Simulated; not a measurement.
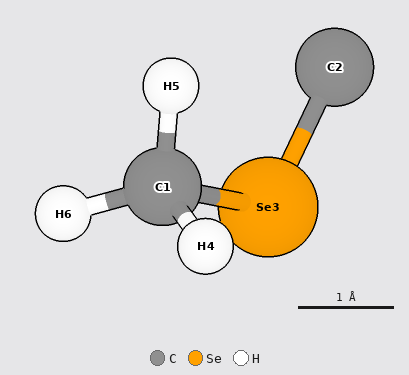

Figure 1. The input geometry (ball-and-stick view, seen at an oblique angle; atoms are numbered from 1 in the order of the input).

**Single-point calculation, with input and output: C2H3Se (charge −1)**

The run: single-point calculation of C2H3Se, charge −1. Method and program: RKS wB97M-V/def2-TZVPPD.

The geometry comes from this level: PBE0-D4/def2-TZVPD.

Input file:
```yaml
crystal:
  periodic: [false, false, false]
  atoms:
    - {symbol: C, position_ang: [-0.377207, 0.454511, -0.421113]}
    - {symbol: C, position_ang: [1.623524, -1.346109, 1.450783]}
    - {symbol: Se, position_ang: [0.029475, -1.303818, 0.784791]}
    - {symbol: H, position_ang: [-1.208036, 1.017735, 0.018398]}
    - {symbol: H, position_ang: [0.552201, 1.027757, -0.387560]}
    - {symbol: H, position_ang: [-0.619958, 0.149934, -1.445308]}
basis:
  gaussian: {orbitals: "def2-TZVPPD.json"}
total_charge: -1
hamiltonian: {xc: {name: wB97M-V}}
```

Hardware: 2 threads of Intel Xeon @ 2.50GHz, 11 GiB of memory available, shared host.

Command:
```bash
dft run in.yaml --threads 2 --pin off --events-out ev --progress --plain --max-ram 4352MiB
```

What the program printed:
```
Functional definition: wB97M-V
  name "wB97M-V"
  cite "Mardirossian & Head-Gordon, J. Chem. Phys. 144, 214110 (2016) doi:10.1063/1.4952647"
  cite "Becke, J. Chem. Phys. 107, 8554 (1997) doi:10.1063/1.475007"
  cite "Vydrov & Van Voorhis, J. Chem. Phys. 133, 244103 (2010) doi:10.1063/1.3521275"
  # Of w^i u^j: cxij and so on, Table III.
  parameter omega = 0.3/bohr
  parameter cx = 0.15
  parameter cx01 = 1.007
  parameter cx10 = 0.259
  parameter css00 = 0.443
  parameter css04 = -1.437
  parameter css10 = -4.535
  parameter css20 = -3.390
  parameter css43 = 4.278
  parameter cos00 = 1.000
  parameter cos10 = 1.358
  parameter cos20 = 2.924
  parameter cos21 = -8.812
  parameter cos60 = -1.390
  parameter cos61 = 9.142
  parameter b = 6.0
  parameter c = 0.01
  gx(w, u) = 1 - cx + cx01*u + cx10*w
  gss(w, u) = css00 + css04*u^4 + css10*w + css20*w^2 + css43*w^4*u^3
  gos(w, u) = cos00 + cos10*w + (cos20 + cos21*u)*w^2 + (cos60 + cos61*u)*w^6
  exchange = spin_sum(e_x_unif_sr(omega)*gx(b97_w, b97_u_x)) + cx*exact_x_sr(omega) + exact_x_lr(omega)
  correlation = spin_sum(e_c_pw_mod_same_spin*gss(b97_w, b97_u_same))
      + integral(e_c_pw_mod_opposite_spin*gos(b97_w_opposite, b97_u_opposite)) + vv10(b, c)
962 factors; their error is unknown
251 factors; integrals over basis functions are off by at most 3.1e-5 eV
mean field evaluation 1: about -67462.1611 eV, gradient 3.4e1 eV
mean field evaluation 2: about -67461.3374 eV, gradient 4.0e1 eV
mean field evaluation 4: about -67464.8694 eV, gradient 2.3e0 eV
mean field evaluation 8: about -67464.9035 eV, gradient 8.6e-2 eV
mean field evaluation 16: about -67465.0602 eV, gradient 1.8e-4 eV
mean field -67465.06019206 eV, -2479.2952325979 hartree, gradient 4.9e-5 eV, S^2 0.000000; 0 other end points of the search recorded, 0 dependent functions left out
reference -67465.06025662 eV, -2479.2952349706 hartree; 25, 25 occupied and 157, 157 virtual orbitals, 962 factors
Total energy: -67465.06025662 eV, -2479.2952349706 hartree
```

Results in brief:

```json
{"quantity": "outcome", "value": "converged"}
{"quantity": "total energy", "value": "−67465.0603 eV"}
{"quantity": "SCF solution under orbital rotations", "value": "stable"}
{"quantity": "wall time", "value": "9.5 s (CPU time 18 s)"}
{"quantity": "peak memory", "value": "0.51 GiB"}
```
